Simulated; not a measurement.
# TiB2: stress in a strained cell

Aim: deform TiB2 (equal xx and yy strain of -2 %) and compute stress, forces and field gradients with LAPW, PAW and all-electron datasets made for the crystal.

Program: an electronic-structure code. Level of theory: DFT PBE, scalar-relativistic. These are calculated values, not measurements.

**1. The starting structure**

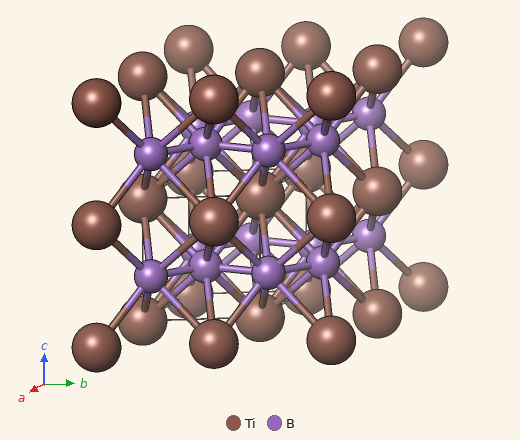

The starting structure, seen slightly off an axis (titanium brown, boron purple). 2×2×2 cells are drawn. Atoms on the faces are drawn again on the opposite ones.

As a file:

```cif
data_structure
_symmetry_space_group_name_H-M 'P 1'
_symmetry_Int_Tables_number 1
_cell_length_a 3.0292
_cell_length_b 3.0292
_cell_length_c 3.2284
_cell_angle_alpha 90.000
_cell_angle_beta 90.000
_cell_angle_gamma 120.000
_cell_volume 25.66
loop_
_atom_site_label
_atom_site_type_symbol
_atom_site_fract_x
_atom_site_fract_y
_atom_site_fract_z
_atom_site_occupancy
Ti1 Ti 0.00000 0.00000 0.00000 1
B1 B 0.33333 0.66667 0.50000 1
B2 B 0.66667 0.33333 0.50000 1
```

Atoms are numbered in the order of the input: Ti1, B2, B3.

**2. The deformed structure**

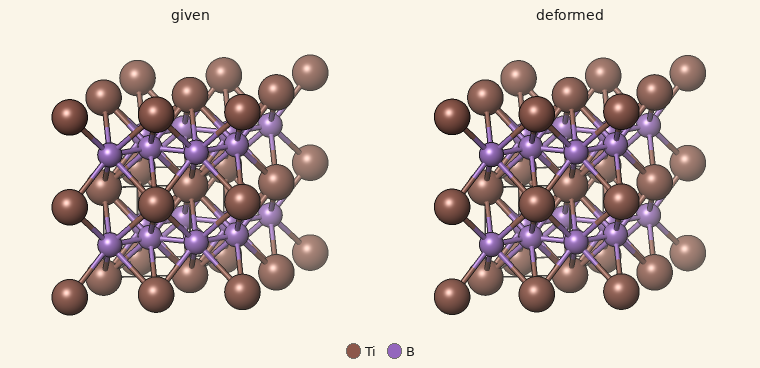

Given and deformed, at one scale.

Space group P6/mmm before, P6/mmm after.

**3. Full-potential LAPW**

Input file input.yaml:

```yaml
crystal:
  lattice:
    - [2.9686142376, 0.0, 0.0]
    - [-1.4843071188, 2.5708953438, 0.0]
    - [0.0, 0.0, 3.2284]
  atoms:
    - { symbol: Ti, position: [0.0, 0.0, 0.0] }
    - { symbol: B, position: [0.3333333333, 0.6666666667, 0.5] }
    - { symbol: B, position: [0.6666666667, 0.3333333333, 0.5] }
kpoints:
  mp_grid: { grid: [15, 15, 13] }
  band_path:
    path:
      - [0.0, 0.0, 0.0]
      - [0.5, 0.0, 0.0]
      - [0.3333333333, 0.3333333333, 0.0]
      - [0.0, 0.0, 0.0]
      - [0.0, 0.0, 0.5]
      - [0.5, 0.0, 0.5]
      - [0.3333333333, 0.3333333333, 0.5]
      - [0.0, 0.0, 0.5]
      - [0.5, 0.0, 0.5]
    npoints: 5
scf:
  occupations: { method: fermi_dirac, width: 0.08 }
hamiltonian:
  xc: pbe
  pseudopotentials: { kind: all_electron, lapw: { basis_error: 0.001 } }
output:
  forces: true
  stress: true
  eigenvalues: true
```

Run with:

```
dft run input.yaml --threads 1 --pin off --max-ram 6144MiB --backend cpu --events-out ev --progress --plain --runs-dir out
```

The program printed, shortened:

```text
LAPW: plane waves up to 9.209 Å⁻¹, error target 1.0e-3 eV per atom; small_component_spin mean_spin; B in spheres of 0.857 Å, 5 of its electrons in bands, Dirac shells []; Ti in spheres of 1.216 Å, 18 of its electrons in bands, Dirac shells []
[...]
Pseudopotentials: kind: all_electron
Pseudopotential: Ti, LAPW, valence charge 18, Koelling and Harmon's equation, gaussian nucleus
Pseudopotential: B, LAPW, valence charge 5, Koelling and Harmon's equation, gaussian nucleus
Functional definition: PBE
[...]
Crystal: 3 atoms, lattice volume = 24.639 Å³
Basis set: ecut = 323.1031087010401 eV, 339 PW (Γ), exchange–correlation at level 2
Bands: 18, of which v1, the nominal top of the filled ones, is band 14 counted from 1 (13 counted from 0)
Symmetry: 24 space group operations
Space group: P6/mmm (ITA 191), of the structure as read, at distance tolerance 2.9e-5 Å
k-points: 189 of 2925
[...]
SCF iter   1: F=—  HF=-24590.806530 eV  |F-HF|=—  |Δ(HF+E_count)|=         —  Δρ=1.07e-1  dr2=4.91e0  ethr=1.75e-2  ⟨swp⟩=2.0  Hψ=22353  notcnv=0
[...]
the basis was enlarged: its passes take 85.6 KiB over the memory plan, 1 of 1 planned eigensolver slots
[...]
SCF iter   8: F=-24588.863207 eV  HF=-24588.863207 eV  |F-HF|=8.51e-10  |Δ(HF+E_count)|=   3.78e-8  Δρ=3.14e-6  dr2=1.25e-9  ethr=4.52e-10  ⟨swp⟩=2.4  Hψ=9601  notcnv=0
[...]
NSCF: frozen V_eff on 41 k-points
SCF converged after 8 iterations
Free energy (F): -24588.863207 eV
[...]
E sigma→0 (E₀):  -24588.859518 eV
Entropy (-TS):   -0.007378 eV (-2.459 meV/atom)
Fermi energy:    16.332381 eV
[...]
--- Forces (eV/Å), atoms counted from 1 ---
  atom   1  Ti     0.00000000    -0.00000000     0.00000000
  atom   2  B      0.00000000    -0.00000000     0.00000000
  atom   3  B      0.00000000     0.00000000     0.00000000
[...]
--- Stress (GPa, compression-positive) ---
       16.365996       0.000000       0.000000
        0.000000      16.365996       0.000000
        0.000000       0.000000       4.088575
  P = ⅓ Tr σ = 12.2735 GPa (122.735 kbar)
--- Band table (eV; the first three rows and the last of 189) ---
  k-point 0: bands = ["-422.0551", "-422.0121", "-422.0121", "-156.4730", "-156.4513", "-40.5475", "-16.9345", "-16.5563", "-16.5563", "2.5444", "13.7280", "13.7509", "13.7509", "14.0369", "18.3142", "18.3142", "20.0252", "20.0252"]
[...]
```

It took 12 s on 1 thread of AMD EPYC 9B45 (Zen 5), shared host; peak memory 0.55 GiB.

In short: pressure 12.27 GPa; no gap.

**4. Frozen-core PAW**

Input file input.yaml:

```yaml
crystal:
  lattice:
    - [2.9686142376, 0.0, 0.0]
    - [-1.4843071188, 2.5708953438, 0.0]
    - [0.0, 0.0, 3.2284]
  atoms:
    - { symbol: Ti, position: [0.0, 0.0, 0.0] }
    - { symbol: B, position: [0.3333333333, 0.6666666667, 0.5] }
    - { symbol: B, position: [0.6666666667, 0.3333333333, 0.5] }
kpoints:
  mp_grid: { grid: [15, 15, 13] }
scf:
  occupations: { method: fermi_dirac, width: 0.08 }
hamiltonian:
  xc: pbe
  pseudopotentials: { kind: paw }
output:
  forces: true
  stress: true
  eigenvalues: true
  efg: { contact_densities: true }
```

Run with:

```
dft run input.yaml --threads 1 --pin off --max-ram 6144MiB --backend cpu --events-out ev --progress --plain --runs-dir out
```

The program printed, shortened:

```text
[...]
Pseudopotentials: kind: paw
Pseudopotential: Ti, paw, valence charge 12, recommended cutoff 420 eV (normal)
Pseudopotential: B, paw, valence charge 3, recommended cutoff 420 eV (normal)
[... 1 set-up line as earlier in the session ...]
[...]
Crystal: 3 atoms, lattice volume = 24.639 Å³
Basis set: ecut = 420 eV, 455 PW (Γ), exchange–correlation on 40×40×48 points (8 copies of the dense FFT grid, shifted against one another)
Bands: 13, of which v1, the nominal top of the filled ones, is band 9 counted from 1 (8 counted from 0)
[... 2 set-up lines as earlier in the session ...]
k-points: 189 of 2925
[...]
SCF iter   1: F=—  HF=-2814.645927 eV  |F-HF|=—  |Δ(HF+E_count)|=         —  Δρ=2.84e-3  dr2=1.61e-3  ethr=1.77e-3  ⟨swp⟩=4.5  Hψ=12012  notcnv=0
[...]
--- Stress (GPa, compression-positive) ---
       16.373104      -0.000000       0.000000
       -0.000000      16.373104       0.000000
        0.000000       0.000000       4.048473
  P = ⅓ Tr σ = 12.2649 GPa (122.649 kbar)
--- PAW observables at the nuclei: V_zz in 10²¹ V/m², potentials from the cell's mean, atoms counted from 1 ---
  atom   1  Ti V_zz =    +2.364683   η = 0.0000   by run symmetry: allowed
            electrostatic potential = -2533.826981 V   contact ρ = 56783.528978 e/Å³
  atom   2  B  V_zz =    +0.383071   η = 0.0000   by run symmetry: allowed
            electrostatic potential = -332.548357 V   contact ρ = 486.351080 e/Å³
  atom   3  B  V_zz =    +0.383071   η = 0.0000   by run symmetry: allowed
            electrostatic potential = -332.548357 V   contact ρ = 486.351080 e/Å³
--- Band table (eV; the first three rows and the last of 189) ---
  k-point 0: bands = ["-41.0185", "-17.4057", "-17.0252", "-17.0252", "2.0688", "13.2550", "13.2780", "13.2780", "13.5631", "17.8396", "17.8396", "19.5522", "19.5522"]
[...]
```

Wall time 1.8 s (1 thread of AMD EPYC 9B45 (Zen 5), shared host); peak memory 0.42 GiB.

Read from it: pressure 12.26 GPa; no gap; Vzz Ti1 2.36 (η = 0.00), B2 0.38 (η = 0.00) (10²¹ V/m²).

**5. Datasets made for this crystal**

input.yaml, as its differences from that of step 4:

```diff
@@ -15,3 +15,3 @@
   xc: pbe
-  pseudopotentials: { kind: paw }
+  pseudopotentials: { kind: all_electron, datasets: crystal }
 output:
```

Run with:

```
dft run input.yaml --threads 1 --pin off --max-ram 6144MiB --backend cpu --events-out ev --progress --plain --runs-dir out
```

The program printed:

```text
hamiltonian.pseudopotentials.datasets: crystal makes datasets for this crystal and solves the spheres of its atoms anew in each pass: cutoff 380.0 eV, the density's 1520.0 eV; for an error of 0.50 meV an atom under PBE, 1.5 meV for the cell; an energy difference from a run of another recipe may be off by several times the error for the cell, under r2SCAN by more, where some 0.1 meV an atom stays at smaller errors; B in spheres of 0.852 Å, 3 of its electrons in bands; Ti in spheres of 1.376 Å, 4 of its electrons in bands, 8 on its site; only band paths and densities of states list, in semicore columns, the levels of the semicore shells that are solved separately: 3s of Ti, 3p of Ti
Engine: dft
[... 1 set-up line as earlier in the session ...]
Pseudopotential: Ti, paw, valence charge 12, recommended cutoff 380 eV (normal), Koelling and Harmon's equation, gaussian nucleus
Pseudopotential: B, paw, valence charge 3, recommended cutoff 380 eV (normal), Koelling and Harmon's equation, gaussian nucleus
[... 1 set-up line as earlier in the session ...]
  parameter kappa = 0.804
  parameter beta = 0.06672455060314922
  exchange = pbe_x(kappa = kappa, mu = beta*pi^2/3)
  correlation = pbe_c(beta = beta)
Crystal: 3 atoms, lattice volume = 24.639 Å³
Basis set: ecut = 380 eV, 407 PW (Γ), exchange–correlation on 40×40×48 points (8 copies of the dense FFT grid, shifted against one another)
Bands: 9, of which v1, the nominal top of the filled ones, is band 5 counted from 1 (4 counted from 0)
[... 2 set-up lines as earlier in the session ...]
k-points: 189 of 2925
Non-local potential: Ti, projectors of the file, l = 0: 1, l = 1: 1, l = 2: 2
Non-local potential: B, projectors of the file, l = 0: 1, l = 1: 1
PAW form: soft (Blöchl's): semilocal exchange-correlation on the pseudo side does not see the compensation charge
PAW one-centre angular grid: Ti, 590 points (default); XC on its mesh's 1951 points in the sphere
PAW one-centre angular grid: B, 110 points (default); XC on its mesh's 1923 points in the sphere
Initial density: superposition of atomic densities (neutral atoms: chi_scale 0, normalization atom)
Initial wavefunctions: pseudopotential atomic-orbital guess
Functional: x = pbe(κ = 0.804, μ = 0.2195149727645171), c = pbe(β = 0.06672455060314922)
iter 1 solved again at ethr=6.02e-2 eV; its pass at ethr=1.00e-1 eV (dr2=6.02e0 eV) is discarded
SCF iter   1: F=—  HF=-24590.539583 eV  |F-HF|=—  |Δ(HF+E_count)|=         —  Δρ=1.31e-1  dr2=7.07e0  ethr=6.02e-2  ⟨swp⟩=2.0  Hψ=11203  notcnv=0
preconditioner: auto → none  [metal: Δε(μ)=0.087 eV  Ē_g=10.112 eV  σ=0.080 eV  W_gap=0.26  n_scr=2 (ndim 8)  ℏωp=23.7 eV  f_vac=0.000  D(μ)=0.32/eV (n_scr^D=0)  sad-step TF]
SCF iter   2: F=—  HF=-24588.860514 eV  |F-HF|=—  |Δ(HF+E_count)|=    1.68e0  Δρ=5.14e-2  dr2=1.14e0  ethr=6.02e-2  ⟨swp⟩=3.0  Hψ=3673  notcnv=0  defer=49
SCF iter   3: F=—  HF=-24589.038394 eV  |F-HF|=—  |Δ(HF+E_count)|=   1.78e-1  Δρ=4.17e-2  dr2=6.94e-1  ethr=1.14e-2  ⟨swp⟩=4.1  Hψ=5752  notcnv=1  defer=3
SCF iter   4: F=—  HF=-24588.902508 eV  |F-HF|=—  |Δ(HF+E_count)|=   1.36e-1  Δρ=1.91e-2  dr2=1.59e-1  ethr=6.94e-3  ⟨swp⟩=4.0  Hψ=5009  notcnv=0
SCF iter   5: F=—  HF=-24588.878608 eV  |F-HF|=—  |Δ(HF+E_count)|=   2.39e-2  Δρ=1.29e-2  dr2=7.64e-2  ethr=1.59e-3  ⟨swp⟩=2.0  Hψ=4733  notcnv=0  defer=1
SCF iter   6: F=—  HF=-24588.865624 eV  |F-HF|=—  |Δ(HF+E_count)|=   1.30e-2  Δρ=6.17e-3  dr2=1.69e-2  ethr=7.64e-4  ⟨swp⟩=2.1  Hψ=3380  notcnv=0  defer=1
iter 7 solved again at ethr=1.55e-6 eV; its pass at ethr=1.69e-4 eV (dr2=1.55e-4 eV) is discarded
SCF iter   7: F=—  HF=-24588.863992 eV  |F-HF|=—  |Δ(HF+E_count)|=   1.63e-3  Δρ=7.18e-4  dr2=1.30e-4  ethr=1.55e-6  ⟨swp⟩=3.8  Hψ=9316  notcnv=0
eigensolver tolerance schedule: the retry pair's looser diagonalisation over-reported the residual by 0.19 of it (diagonalisation noise at 0.19 of the residual, at the tolerance the schedule requests for it); recorded, not acted on — ethr = c·dr2/N_el stays at c = 1.0e-1
SCF iter   8: F=—  HF=-24588.863958 eV  |F-HF|=—  |Δ(HF+E_count)|=   3.36e-5  Δρ=9.59e-5  dr2=1.48e-6  ethr=1.30e-6  ⟨swp⟩=3.5  Hψ=3039  notcnv=0
SCF iter   9: F=—  HF=-24588.863969 eV  |F-HF|=—  |Δ(HF+E_count)|=   1.13e-5  Δρ=2.59e-5  dr2=1.24e-7  ethr=1.48e-8  ⟨swp⟩=4.4  Hψ=4314  notcnv=0
SCF iter  10: F=—  HF=-24588.863969 eV  |F-HF|=—  |Δ(HF+E_count)|=   2.77e-8  Δρ=4.57e-6  dr2=6.37e-9  ethr=1.24e-9  ⟨swp⟩=2.9  Hψ=3030  notcnv=0
SCF iter  11: F=-24588.863980 eV  HF=-24588.863980 eV  |F-HF|=5.24e-8  |Δ(HF+E_count)|=   1.11e-5  Δρ=1.73e-5  dr2=7.67e-9  ethr=6.37e-11  ⟨swp⟩=4.2  Hψ=4618  notcnv=0
SCF 1 converged in 11 iterations: F = -24588.863982 eV  dr2 = 7.67e-9
  Residual-converged pass: ⟨swp⟩=4.0  Hψ=4027  notcnv=0  max |occ|·‖R‖ = 6.4e-6 eV (tolerance 6.5e-6 eV)  dr2=7.60e-9  dr2_onsite=3.98e-8  max |Δocc| = 6.2e-10
SCF converged after 11 iterations
Free energy (F): -24588.863982 eV
Harris-Foulkes:  -24588.863982 eV  (|F-HF|=5.24e-8)
Internal energy: -24588.856604 eV  (E = F + TS)
E sigma→0 (E₀):  -24588.860293 eV
Entropy (-TS):   -0.007378 eV (-2.459 meV/atom)
Past the cutoff: the bands carry plane waves up to 1.75 times it, of which those up to 1.5 times it add -0.000219 eV an atom, each by itself; the spheres take 0.000102 eV an atom off the energy for waves past 1.75 times it
By the cutoff:   a pressure is off by up to 0.008 GPa (1.2 times the spheres' own share and the shells' term, over an atom's volume, and 0.004 GPa: a bound that held against runs at twice the plane waves)
Past the cutoffs: a stress includes 0.0018 GPa for waves and charges beyond them, in addition to the slope of what the spheres take
In the spheres:  the bands' charges fall short by 1.1e-6 e at most (sound up to 1e-3), those of shells solved beside the bands by 4.3e-7 e (sound up to 5e-4)
Fermi energy:    16.332337 eV
--- Per-component energies (eV) ---
  The terms above E_closure are by the made datasets' own strengths, without shells solved beside the bands.
--- Forces (eV/Å), atoms counted from 1 ---
  atom   1  Ti    -0.00000000    -0.00000000     0.00000000
  atom   2  B     -0.00000000    -0.00000000     0.00000000
  atom   3  B     -0.00000000     0.00000000     0.00000000
  max |Σ_I F_I| component: 7.40e-17 eV/Å
--- Stress (GPa, compression-positive) ---
       16.367373       0.000000       0.000000
        0.000000      16.367373       0.000000
        0.000000       0.000000       4.094070
  P = ⅓ Tr σ = 12.2763 GPa (122.763 kbar)
  It holds what live shells' own plane waves past their cutoff add
--- PAW observables at the nuclei: V_zz in 10²¹ V/m², potentials from the cell's mean, atoms counted from 1 ---
  atom   1  Ti V_zz =    +2.437005   η = 0.0000   by run symmetry: allowed
            electrostatic potential = -2533.688491 V   contact ρ = 56830.986262 e/Å³
  atom   2  B  V_zz =    +0.418875   η = 0.0000   by run symmetry: allowed
            electrostatic potential = -332.533977 V   contact ρ = 486.373632 e/Å³
  atom   3  B  V_zz =    +0.418875   η = 0.0000   by run symmetry: allowed
            electrostatic potential = -332.533977 V   contact ρ = 486.373632 e/Å³
--- Band table (eV; the first three rows and the last of 189) ---
  k-point 0: bands = ["2.5444", "13.7280", "13.7507", "13.7507", "14.0369", "18.3143", "18.3143", "20.0250", "20.0250"]
  k-point 1: bands = ["2.6248", "12.8794", "13.8131", "13.8131", "14.8112", "18.1174", "18.1174", "19.8859", "19.8859"]
  k-point 2: bands = ["2.8587", "11.8522", "13.9990", "13.9990", "15.6349", "17.6682", "17.6682", "19.4942", "19.4942"]
  k-point 188: bands = ["7.5850", "7.5850", "10.3593", "13.1271", "13.1271", "18.8808", "20.6149", "20.6149", "21.1877"]
  guard bands above this table: 0 of the run's 9 bands, where the rule asks 2: the bands that hold charge and the lowest empty level above them stay in the table. A level can be missing at the table's top as with no guard band: raise scf.n_extra_bands
```

Run time: 9.1 s. Hardware: 1 thread of AMD EPYC 9B45 (Zen 5), shared host; peak memory 0.65 GiB.

Result: pressure 12.28 GPa; no gap; Vzz Ti1 2.44 (η = 0.00), B2 0.42 (η = 0.00) (10²¹ V/m²).

**6. Side by side**

Stress (GPa, compression positive):

```
          method     xx     yy    zz    yz    xz    xy
            LAPW  16.37  16.37  4.09  0.00  0.00  0.00
             PAW  16.37  16.37  4.05  0.00  0.00  0.00
crystal datasets  16.37  16.37  4.09  0.00  0.00  0.00
```

| method | pressure (GPa) | Vzz Ti1 (10²¹ V/m²) | Vzz B2 (10²¹ V/m²) | SCF cycles, all passes |
| --- | --- | --- | --- | --- |
| LAPW | 12.27 | – | – | 8 |
| PAW | 12.26 | 2.36 | 0.38 | 6 |
| crystal datasets | 12.28 | 2.44 | 0.42 | 11 |

**7. Outcome**

| quantity | value |
| --- | --- |
| pressure | LAPW 12.27, PAW 12.26, crystal datasets 12.28 GPa |
| largest shear or deviatoric stress (LAPW) | 8.18 GPa |

What this shows: The largest part of the stress beyond the pressure is 8.18 GPa in size, in the zz component; the atoms are carried along and not relaxed. No run of the undeformed cell stands beside it, so the pressure holds what the given cell had before the change. PAW: stress within 0.04 GPa of LAPW. Crystal datasets: stress within 0.01 GPa of LAPW.
